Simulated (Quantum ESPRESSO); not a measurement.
# AgBr: infrared and Raman lines

AgBr in the cubic space group F4̄3m; a = 6.020 Å. Zone-centre modes computed with LDA in Quantum ESPRESSO (a plane-wave cutoff of 1061 eV and 6 × 6 × 6 k-points), at the computed lattice constants. Each line is drawn with a width of 4 cm⁻¹, chosen for the plot; the lines are those of transverse modes, and the longitudinal ones of polar modes lie higher.

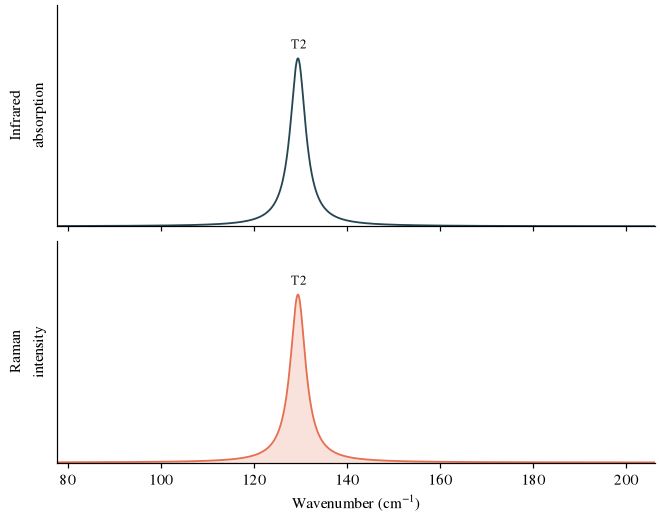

With two atoms in the primitive cell there are 3 optical modes. The two transverse ones lie at 129.5 cm⁻¹; the longitudinal one is lifted by its electric field. The crystal lacks a centre of inversion, which lets a mode appear in both spectra: 130 cm⁻¹.

This is not the usual form of AgBr, which has the space group Fm3̄m.

Measured cost of this study's runs, whether or not they are used above (LDA, AgBr, 2 atoms, k-mesh 6×6×6, cutoff 78 Ry), on shared hosts:

| program | run | hardware | wall time |
| --- | --- | --- | --- |
| Quantum ESPRESSO's pw.x | SCF | 4 MPI ranks of Arm Neoverse V1 | 5.7 s |
| Quantum ESPRESSO's ph.x | phonons by linear response | 4 MPI ranks of Arm Neoverse V1 | 9.1 min |
| Quantum ESPRESSO's dynmat.x | zone-centre modes, IR and Raman | 1 thread of Arm Neoverse V1 | 0.46 s |

Each time is that of one step. Some steps read the files of earlier runs, which need not all be listed here.

[This study's Quantum ESPRESSO runs used a patched development version (8.0dev).]
